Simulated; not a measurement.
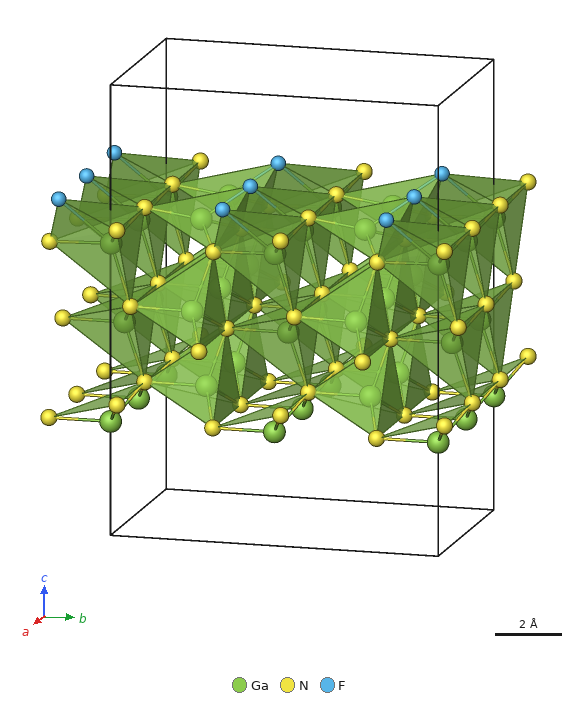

Fig. 1: The starting structure (polyhedral view of the 2 × 2 repeat of the cell, with the vacuum cut short, seen slightly off an axis; polyhedra are completed across the faces of the cell). An atom can appear more than once, as a periodic image.

Geometry relaxation of Ga6N6F (part 1 of 3)

- system: Ga6N6F (slab, 13 atoms in the cell)
- method: DFT PBEsol, scalar-relativistic, plane waves, PAW, spin-polarised

The structure derives from an entry of the Crystallography Open Database. The input holds or restrains some coordinates. Forces given for the steps count only the free coordinates. It belongs to a series of runs on one base structure; here: F put at a hollow Ga-N-N site. Figures and captions count atoms from 1; the log counts them from 0 in places.

**Output**
```
Engine: dft, x86_64-unknown-linux-gnu
Pseudopotentials: kind: paw
Pseudopotential: Ga, paw, valence charge 13, recommended cutoff 420 eV (normal), Ga.paw
Pseudopotential: N, paw, valence charge 5, recommended cutoff 420 eV (normal), N.paw
Pseudopotential: F, paw, valence charge 7, recommended cutoff 420 eV (normal), F.paw
Functional definition: PBEsol
  exchange = pbesol_x
  correlation = pbesol_c
Crystal: 13 atoms, lattice volume = 419.690 Å³
Basis set: ecut = 420 eV, 8227 PW (Γ), exchange–correlation on 48×72×360 points (8 copies of the dense FFT grid, shifted against one another)
Bands: 71, of which v1, the nominal top of the filled ones, is band 58 counted from 1 (57 counted from 0)
Symmetry: 1 space group operations
k-points: 21 of 40 (time reversal used)
Non-local potential: Ga, projectors of the file, l = 0: 2, l = 1: 2, l = 2: 3, l = 3: 1
Non-local potential: N, projectors of the file, l = 0: 2, l = 1: 2, l = 2: 1
Non-local potential: F, projectors of the file, l = 0: 2, l = 1: 2, l = 2: 1
PAW form: soft (Blöchl's): semilocal exchange-correlation on the pseudo side does not see the compensation charge
PAW frozen core: Ga, regenerated for the run's functional, and the local potential with it (the file was generated under x = pbe(κ = 0.804, μ = 0.2195149727645171), c = pbe(β = 0.06672455060314922))
PAW frozen core: N, regenerated for the run's functional, and the local potential with it (the file was generated under x = pbe(κ = 0.804, μ = 0.2195149727645171), c = pbe(β = 0.06672455060314922))
PAW frozen core: F, regenerated for the run's functional, and the local potential with it (the file was generated under x = pbe(κ = 0.804, μ = 0.2195149727645171), c = pbe(β = 0.06672455060314922))
PAW one-centre angular grid: Ga, 590 points (default); XC on 64 Gauss nodes
PAW one-centre angular grid: N, 110 points (default); XC on 64 Gauss nodes
PAW one-centre angular grid: F, 110 points (default); XC on 64 Gauss nodes
Initial density: superposition of atomic densities (neutral atoms: chi_scale 0, normalization atom)
Starting moments: Σ|m| = 1 μB on 1 of 13 sites
Initial wavefunctions: pseudopotential atomic-orbital guess
Functional: x = pbesol(κ = 0.804, μ = 0.12345679012345678), c = pbesol(β = 0.046)
SCF iter   1: F=—  HF=-25541.983255 eV  |F-HF|=—  |Δ(HF+E_count)|=         —  Δρ=4.61e-2 (↑4.61e-2 ↓4.55e-2)  dr2=4.15e1  dr2_m=6.11e-1  M=0.846 μB ∫|m|=0.903 μB  β_m=0.30  ethr=3.10e-3  p=-0.000 e·Å  D=-7.88e-6 V/Å  ΔV_dip=0.00 eV  dr2_dipole=5.73e-1  V_vac-E_F(+/−)=10.24/10.24 eV  ⟨swp⟩=6.4  Hψ=12304  notcnv=0  defer=92
efield: sawtooth ramp at fractional position 0.9543 (placed from the atoms, in the widest stretch of the axis that holds none; the zero of the levels goes with the place), width 0.0400; the density the first Hamiltonian is built on has a dipole p = -0.000 e·Å; the dipole correction subtracts the counter field D = -7.88e-6 V/Å, which shifts the + side's vacuum level by +0.00 eV against the − side's; the planar-averaged density in the ramp window peaks in size at 7.0e-6 e/Å³
preconditioner: auto → LDOS  [metal: Δε(μ)=0.053 eV  Ē_g=15.689 eV  σ=0.050 eV  W_gap=0.48  n_scr=60 (ndim 8)  ℏωp=19.4 eV  f_vac=0.612  D(μ)=3.49/eV (n_scr^D=10)]
spin=Collinear: LDOS preconditioning applied to the charge; magnetization (m = ρ↑ − ρ↓) channel mixes plain (no charge-response kernel on spin).
SCF iter   2: F=—  HF=-25532.899236 eV  |F-HF|=—  |Δ(HF+E_count)|=    9.08e0  Δρ=2.42e-2 (↑2.42e-2 ↓2.21e-2)  dr2=9.20e0  dr2_m=3.94e-1  M=0.915 μB ∫|m|=0.968 μB  β_m=0.30  ethr=3.10e-3  p=-0.084 e·Å  D=-3.63e-2 V/Å  ΔV_dip=0.92 eV  dr2_dipole=1.76e-1  V_vac-E_F(+/−)=8.82/7.89 eV  ⟨swp⟩=3.1  Hψ=6392  notcnv=0  defer=289  κ⁻¹=1.0e0(r=1)
preconditioner: auto → Resta (q_TF=auto, 2.199 Å⁻¹)  ε∞=2.5  [insulator: Δε(μ)=0.065 eV  Ē_g=15.731 eV  σ=0.050 eV  W_gap=0.64  n_scr=60 (ndim 8)  ℏωp=19.4 eV  f_vac=0.614  D(μ)=2.42/eV (n_scr^D=8)  ε∞_Penn≈2.5  vacuum switching on, ρ_ref=1.8e-2 e/Å³]
spin=Collinear: Resta preconditioning applied to the charge; magnetization (m = ρ↑ − ρ↓) channel mixes plain (no charge-response kernel on spin).
SCF iter   3: F=—  HF=-25530.700522 eV  |F-HF|=—  |Δ(HF+E_count)|=    2.20e0  Δρ=1.25e-2 (↑1.25e-2 ↓1.04e-2)  dr2=7.27e-1  dr2_m=2.14e-1  M=0.971 μB ∫|m|=1.018 μB  β_m=0.30  ethr=3.10e-3  p=-0.199 e·Å  D=-8.57e-2 V/Å  ΔV_dip=2.18 eV  dr2_dipole=4.03e-2  V_vac-E_F(+/−)=7.70/5.52 eV  ⟨swp⟩=4.2  Hψ=6318  notcnv=0  defer=287  κ⁻¹=8.2e-2(r=2)
SCF iter   4: F=—  HF=-25530.705482 eV  |F-HF|=—  |Δ(HF+E_count)|=   4.96e-3  Δρ=9.72e-3 (↑8.87e-3 ↓9.72e-3)  dr2=5.74e-1  dr2_m=1.72e-1  M=0.917 μB ∫|m|=0.972 μB  β_m=0.30  ethr=6.32e-4  p=-0.147 e·Å  D=-6.35e-2 V/Å  ΔV_dip=1.62 eV  dr2_dipole=9.40e-2  V_vac-E_F(+/−)=7.36/5.75 eV  ⟨swp⟩=3.0  Hψ=3863  notcnv=0  defer=284  κ⁻¹=3.9e-2(r=3)
SCF iter   5: F=—  HF=-25530.734649 eV  |F-HF|=—  |Δ(HF+E_count)|=   2.92e-2  Δρ=8.35e-3 (↑6.62e-3 ↓8.35e-3)  dr2=3.64e-1  dr2_m=1.18e-1  M=1.000 μB ∫|m|=1.051 μB  β_m=0.30  ethr=4.99e-4  p=-0.192 e·Å  D=-8.27e-2 V/Å  ΔV_dip=2.10 eV  dr2_dipole=4.40e-2  V_vac-E_F(+/−)=7.40/5.30 eV  ⟨swp⟩=3.3  Hψ=3332  notcnv=0  defer=284  κ⁻¹=9.4e-3(r=4)
SCF iter   6: F=—  HF=-25530.743206 eV  |F-HF|=—  |Δ(HF+E_count)|=   8.56e-3  Δρ=4.85e-3 (↑4.85e-3 ↓4.34e-3)  dr2=9.37e-2  dr2_m=4.92e-2  M=0.998 μB ∫|m|=1.051 μB  β_m=0.30  ethr=3.17e-4  p=-0.175 e·Å  D=-7.54e-2 V/Å  ΔV_dip=1.92 eV  dr2_dipole=5.42e-3  V_vac-E_F(+/−)=7.28/5.36 eV  ⟨swp⟩=3.0  Hψ=3887  notcnv=0  defer=273  κ⁻¹=3.4e-3(r=5)
SCF iter   7: F=—  HF=-25530.757772 eV  |F-HF|=—  |Δ(HF+E_count)|=   1.46e-2  Δρ=3.08e-3 (↑3.08e-3 ↓2.80e-3)  dr2=8.15e-3  dr2_m=3.06e-2  M=0.995 μB ∫|m|=1.052 μB  β_m=0.30  ethr=8.15e-5  p=-0.171 e·Å  D=-7.37e-2 V/Å  ΔV_dip=1.88 eV  dr2_dipole=2.96e-6  V_vac-E_F(+/−)=7.11/5.23 eV  ⟨swp⟩=2.9  Hψ=3796  notcnv=0  defer=273  κ⁻¹=4.6e-4(r=6)
SCF iter   8: F=—  HF=-25530.765884 eV  |F-HF|=—  |Δ(HF+E_count)|=   8.11e-3  Δρ=2.52e-3 (↑2.19e-3 ↓2.52e-3)  dr2=3.41e-3  dr2_m=2.06e-2  M=0.997 μB ∫|m|=1.057 μB  β_m=1.20  ethr=7.09e-6  p=-0.174 e·Å  D=-7.49e-2 V/Å  ΔV_dip=1.90 eV  dr2_dipole=5.74e-7  V_vac-E_F(+/−)=7.05/5.14 eV  ⟨swp⟩=2.5  Hψ=5163  notcnv=0  defer=270
Mixer restart at iter 8: flushing history
spin-set hold released at iteration 8 (site moments contracting): the magnetisation degrees of freedom join the quasi-Newton model from the next iteration; the mixer history was flushed
SCF iter   9: F=—  HF=-25530.773638 eV  |F-HF|=—  |Δ(HF+E_count)|=   7.75e-3  Δρ=1.42e-3 (↑4.11e-4 ↓1.42e-3)  dr2=1.60e-2  dr2_m=1.57e-3  M=1.000 μB ∫|m|=1.077 μB  β_m=1.20  ethr=2.96e-6  p=-0.174 e·Å  D=-7.49e-2 V/Å  ΔV_dip=1.91 eV  dr2_dipole=7.00e-4  V_vac-E_F(+/−)=6.99/5.09 eV  ⟨swp⟩=2.4  Hψ=5249  notcnv=0  defer=270  κ⁻¹=1.0e0(r=1)
density mixer auto → broyden: gapped, with many states about μ (density of states about μ 0.60 of a free-electron gas's, 60 screened modes)
SCF iter  10: F=—  HF=-25530.773437 eV  |F-HF|=—  |Δ(HF+E_count)|=   2.01e-4  Δρ=4.82e-4 (↑4.82e-4 ↓4.34e-4)  dr2=2.90e-3  dr2_m=3.56e-5  M=0.999 μB ∫|m|=1.078 μB  β_m=1.20  ethr=2.96e-6  p=-0.170 e·Å  D=-7.32e-2 V/Å  ΔV_dip=1.86 eV  dr2_dipole=1.46e-4  V_vac-E_F(+/−)=6.98/5.12 eV  ⟨swp⟩=2.0  Hψ=4248  notcnv=0  defer=271  κ⁻¹=3.4e-1(r=2)
SCF iter  11: F=—  HF=-25530.774809 eV  |F-HF|=—  |Δ(HF+E_count)|=   1.37e-3  Δρ=3.07e-4 (↑3.07e-4 ↓2.89e-4)  dr2=1.33e-3  dr2_m=3.34e-5  M=1.000 μB ∫|m|=1.081 μB  β_m=1.20  ethr=2.52e-6  p=-0.174 e·Å  D=-7.48e-2 V/Å  ΔV_dip=1.90 eV  dr2_dipole=1.01e-4  V_vac-E_F(+/−)=6.99/5.08 eV  ⟨swp⟩=2.0  Hψ=3175  notcnv=0  defer=267  κ⁻¹=1.0e-1(r=3)
SCF iter  12: F=—  HF=-25530.775539 eV  |F-HF|=—  |Δ(HF+E_count)|=   7.30e-4  Δρ=1.92e-4 (↑1.92e-4 ↓1.89e-4)  dr2=4.85e-4  dr2_m=8.46e-6  M=0.999 μB ∫|m|=1.080 μB  β_m=1.20  ethr=1.15e-6  p=-0.172 e·Å  D=-7.43e-2 V/Å  ΔV_dip=1.89 eV  dr2_dipole=2.99e-5  V_vac-E_F(+/−)=6.98/5.09 eV  ⟨swp⟩=2.0  Hψ=3772  notcnv=0  defer=265  κ⁻¹=8.0e-3(r=4)
SCF iter  13: F=—  HF=-25530.776392 eV  |F-HF|=—  |Δ(HF+E_count)|=   8.53e-4  Δρ=1.13e-4 (↑6.74e-5 ↓1.13e-4)  dr2=1.29e-4  dr2_m=1.27e-5  M=0.999 μB ∫|m|=1.081 μB  β_m=1.20  ethr=4.22e-7  p=-0.174 e·Å  D=-7.50e-2 V/Å  ΔV_dip=1.91 eV  dr2_dipole=1.74e-6  V_vac-E_F(+/−)=6.98/5.07 eV  ⟨swp⟩=2.0  Hψ=5227  notcnv=0  defer=265  κ⁻¹=9.0e-4(r=5)
SCF iter  14: F=—  HF=-25530.776511 eV  |F-HF|=—  |Δ(HF+E_count)|=   1.19e-4  Δρ=5.85e-5 (↑3.33e-5 ↓5.85e-5)  dr2=3.06e-5  dr2_m=1.32e-6  M=0.999 μB ∫|m|=1.081 μB  β_m=1.20  ethr=1.12e-7  p=-0.174 e·Å  D=-7.51e-2 V/Å  ΔV_dip=1.91 eV  dr2_dipole=2.45e-6  V_vac-E_F(+/−)=6.97/5.06 eV  ⟨swp⟩=2.1  Hψ=4447  notcnv=0  defer=265  κ⁻¹=3.7e-4(r=6)
SCF iter  15: F=-25530.776523 eV  HF=-25530.776522 eV  |F-HF|=1.20e-6  |Δ(HF+E_count)|=   1.12e-5  Δρ=2.15e-5 (↑1.49e-5 ↓2.15e-5)  dr2=3.47e-6  dr2_m=1.60e-7  M=0.999 μB ∫|m|=1.081 μB  ethr=1.96e-8  p=-0.174 e·Å  D=-7.52e-2 V/Å  ΔV_dip=1.91 eV  dr2_dipole=4.27e-8  V_vac-E_F(+/−)=6.97/5.06 eV  ⟨swp⟩=26.9  Hψ=32353  notcnv=0
SCF 1 converged in 15 iterations: F = -25530.776523 eV  dr2 = 3.47e-6
  Residual-converged pass: ⟨swp⟩=1.0  Hψ=3152  notcnv=0  max |occ|·‖R‖ = 7.1e-9 eV (tolerance 1.0e-8 eV)  dr2=3.47e-6  dr2_m=1.60e-7  dr2_onsite=1.30e-6  max |Δocc| = 2.7e-11
  greatest PAW one-centre occupation: 0.997 electrons in one spin orbital (limit 2), on the Ga atom at site 10 (counted from 0), in its partial waves of l = 2
relax step   1: F+E_penalty+E_count = -25530.77652347 eV  Δ(F+E_penalty+E_count) = +0.000e0 eV  max|allowed force component| = 4.139e0 eV/Å  Δτ_max = 0.0000 Å  (15 SCF iters, dr2 threshold 2.25e-5 eV, accepted)
Initial density: handed on by an earlier stage of this run
Starting moments: Σ|m| = 1 μB on 1 of 13 sites; this step starts from the density that it was given
Initial wavefunctions: those handed on with the density
iter 1 solved again at ethr=5.45e-4 eV; its pass at ethr=3.10e-3 eV (dr2=6.26e-1 eV) is discarded
SCF iter   1: F=—  HF=-25531.925072 eV  |F-HF|=—  |Δ(HF+E_count)|=         —  Δρ=1.31e-2 (↑6.28e-3 ↓1.31e-2)  dr2=6.28e-1  dr2_m=2.64e-1  M=0.999 μB ∫|m|=1.113 μB  β_m=1.20  ethr=5.45e-4  p=-0.174 e·Å  D=-7.52e-2 V/Å  ΔV_dip=1.91 eV  dr2_dipole=6.10e-3  V_vac-E_F(+/−)=6.99/5.08 eV  ⟨swp⟩=1.2  Hψ=11108  notcnv=0  defer=267
efield: sawtooth ramp at fractional position 0.9543 (handed on by an earlier solve), width 0.0400; the density the first Hamiltonian is built on has a dipole p = -0.174 e·Å; the dipole correction subtracts the counter field D = -7.52e-2 V/Å, which shifts the + side's vacuum level by +1.91 eV against the − side's; the planar-averaged density in the ramp window peaks in size at 6.0e-6 e/Å³
preconditioner: auto → Resta (q_TF=auto, 2.199 Å⁻¹)  ε∞=2.5  [insulator: Δε(μ)=0.093 eV  Ē_g=15.827 eV  σ=0.050 eV  W_gap=0.80  n_scr=60 (ndim 8)  ℏωp=19.4 eV  f_vac=0.623  D(μ)=0.42/eV (n_scr^D=2)  ε∞_Penn≈2.5  vacuum switching on, ρ_ref=1.8e-2 e/Å³]
spin=Collinear: Resta preconditioning applied to the charge; magnetization (m = ρ↑ − ρ↓) channel mixes plain (no charge-response kernel on spin).
SCF iter   2: F=—  HF=-25531.942892 eV  |F-HF|=—  |Δ(HF+E_count)|=   1.78e-2  Δρ=3.97e-3 (↑3.97e-3 ↓3.63e-3)  dr2=2.71e-1  dr2_m=1.08e-2  M=0.939 μB ∫|m|=1.039 μB  β_m=0.29  ethr=5.45e-4  p=-0.158 e·Å  D=-6.81e-2 V/Å  ΔV_dip=1.73 eV  dr2_dipole=7.40e-2  V_vac-E_F(+/−)=6.95/5.22 eV  ⟨swp⟩=2.7  Hψ=4606  notcnv=0  defer=267
preconditioner: auto → LDOS  [metal: Δε(μ)=0.021 eV  Ē_g=15.835 eV  σ=0.050 eV  W_gap=0.23  n_scr=60 (ndim 8)  ℏωp=19.4 eV  f_vac=0.623  D(μ)=3.16/eV (n_scr^D=8)]
spin=Collinear: LDOS preconditioning applied to the charge; magnetization (m = ρ↑ − ρ↓) channel mixes plain (no charge-response kernel on spin).
density mixer auto → msr1: a metal under ldos (density of states about μ 0.59 of a free-electron gas's, 60 screened modes)
SCF iter   3: F=—  HF=-25531.943450 eV  |F-HF|=—  |Δ(HF+E_count)|=   5.57e-4  Δρ=2.71e-3 (↑2.47e-3 ↓2.71e-3)  dr2=9.87e-2  dr2_m=1.57e-3  M=0.967 μB ∫|m|=1.063 μB  β_m=0.54  ethr=2.36e-4  p=-0.170 e·Å  D=-7.34e-2 V/Å  ΔV_dip=1.87 eV  dr2_dipole=1.51e-2  V_vac-E_F(+/−)=7.04/5.17 eV  ⟨swp⟩=2.2  Hψ=3402  notcnv=0  defer=276
SCF iter   4: F=—  HF=-25531.932769 eV  |F-HF|=—  |Δ(HF+E_count)|=   1.07e-2  Δρ=1.01e-3 (↑1.01e-3 ↓6.87e-4)  dr2=1.33e-2  dr2_m=1.58e-3  M=0.981 μB ∫|m|=1.073 μB  β_m=0.67  ethr=8.58e-5  p=-0.185 e·Å  D=-7.98e-2 V/Å  ΔV_dip=2.03 eV  dr2_dipole=3.88e-3  V_vac-E_F(+/−)=7.19/5.16 eV  ⟨swp⟩=2.0  Hψ=4703  notcnv=0  defer=277
SCF iter   5: F=—  HF=-25531.934902 eV  |F-HF|=—  |Δ(HF+E_count)|=   2.13e-3  Δρ=3.41e-4 (↑3.41e-4 ↓2.90e-4)  dr2=7.06e-4  dr2_m=1.43e-4  M=0.990 μB ∫|m|=1.083 μB  β_m=0.76  ethr=1.16e-5  p=-0.192 e·Å  D=-8.28e-2 V/Å  ΔV_dip=2.11 eV  dr2_dipole=7.04e-5  V_vac-E_F(+/−)=7.24/5.14 eV  ⟨swp⟩=2.0  Hψ=4203  notcnv=0  defer=278
SCF iter   6: F=—  HF=-25531.936129 eV  |F-HF|=—  |Δ(HF+E_count)|=   1.23e-3  Δρ=1.35e-4 (↑1.25e-4 ↓1.35e-4)  dr2=1.58e-4  dr2_m=3.07e-5  M=0.992 μB ∫|m|=1.086 μB  β_m=0.74  ethr=6.14e-7  p=-0.194 e·Å  D=-8.36e-2 V/Å  ΔV_dip=2.12 eV  dr2_dipole=3.52e-6  V_vac-E_F(+/−)=7.27/5.14 eV  ⟨swp⟩=2.1  Hψ=5493  notcnv=0  defer=278
SCF iter   7: F=—  HF=-25531.936240 eV  |F-HF|=—  |Δ(HF+E_count)|=   1.11e-4  Δρ=5.98e-5 (↑5.52e-5 ↓5.98e-5)  dr2=3.21e-5  dr2_m=5.82e-6  M=0.992 μB ∫|m|=1.086 μB  β_m=0.67  ethr=1.38e-7  p=-0.194 e·Å  D=-8.38e-2 V/Å  ΔV_dip=2.13 eV  dr2_dipole=3.50e-6  V_vac-E_F(+/−)=7.27/5.13 eV  ⟨swp⟩=2.0  Hψ=5274  notcnv=0  defer=281
SCF iter   8: F=-25531.936245 eV  HF=-25531.936240 eV  |F-HF|=4.50e-6  |Δ(HF+E_count)|=   4.70e-7  Δρ=2.36e-5 (↑1.65e-5 ↓2.36e-5)  dr2=3.05e-6  dr2_m=1.02e-6  M=0.992 μB ∫|m|=1.086 μB  ethr=2.79e-8  p=-0.194 e·Å  D=-8.37e-2 V/Å  ΔV_dip=2.13 eV  dr2_dipole=8.52e-8  V_vac-E_F(+/−)=7.27/5.14 eV  ⟨swp⟩=23.6  Hψ=36657  notcnv=0
SCF 2 converged in 8 iterations: F = -25531.936245 eV  dr2 = 3.05e-6
  greatest PAW one-centre occupation: 0.996 electrons in one spin orbital (limit 2), on the Ga atom at site 10 (counted from 0), in its partial waves of l = 2
relax step   2: F+E_penalty+E_count = -25531.93624497 eV  Δ(F+E_penalty+E_count) = -1.160e0 eV  max|allowed force component| = 2.475e0 eV/Å  Δτ_max = 0.1935 Å  (8 SCF iters, dr2 threshold 1.00e-4 eV, accepted)
[... from here on the SCF iterations and repeated set-up lines of each step are left out, up to the last step ...]
SCF 3 converged in 11 iterations: F = -25532.590410 eV  dr2 = 1.31e-6
relax step   3: F+E_penalty+E_count = -25532.59040953 eV  Δ(F+E_penalty+E_count) = -6.542e-1 eV  max|allowed force component| = 6.305e-1 eV/Å  Δτ_max = 0.1950 Å  (11 SCF iters, dr2 threshold 1.00e-4 eV, accepted)
SCF 4 converged in 9 iterations: F = -25532.777796 eV  dr2 = 1.06e-6
relax step   4: F+E_penalty+E_count = -25532.77779559 eV  Δ(F+E_penalty+E_count) = -1.874e-1 eV  max|allowed force component| = 7.392e-1 eV/Å  Δτ_max = 0.2000 Å  (9 SCF iters, dr2 threshold 2.58e-5 eV, accepted)
SCF 5 converged in 6 iterations: F = -25532.897449 eV  dr2 = 3.96e-6
relax step   5: F+E_penalty+E_count = -25532.89744922 eV  Δ(F+E_penalty+E_count) = -1.197e-1 eV  max|allowed force component| = 8.670e-1 eV/Å  Δτ_max = 0.2000 Å  (6 SCF iters, dr2 threshold 3.54e-5 eV, accepted)
SCF 6 converged in 6 iterations: F = -25532.959329 eV  dr2 = 4.05e-5
relax step   6: F+E_penalty+E_count = -25532.95932907 eV  Δ(F+E_penalty+E_count) = -6.188e-2 eV  max|allowed force component| = 1.859e-1 eV/Å  Δτ_max = 0.1993 Å  (6 SCF iters, dr2 threshold 1.00e-4 eV, accepted)
SCF 7 converged in 11 iterations: F = -25532.974270 eV  dr2 = 5.63e-9
relax step   7: F+E_penalty+E_count = -25532.97426958 eV  Δ(F+E_penalty+E_count) = -1.494e-2 eV  max|allowed force component| = 1.069e-1 eV/Å  Δτ_max = 0.1920 Å  (11 SCF iters, dr2 threshold 2.16e-6 eV, accepted)
```

Time and hardware: the PBEsol relaxation behind this (13 atoms in its input) took 12 min (wall time) on 2 threads of AMD EPYC 7R32 (Zen 2), with a peak memory of 1.4 GiB. Launch command: `dft run input.yaml --threads 2 --pin off --max-ram 5120MiB --backend cpu --events-out ev --progress --plain --runs-dir out`. The host was shared, and the program was a development build.
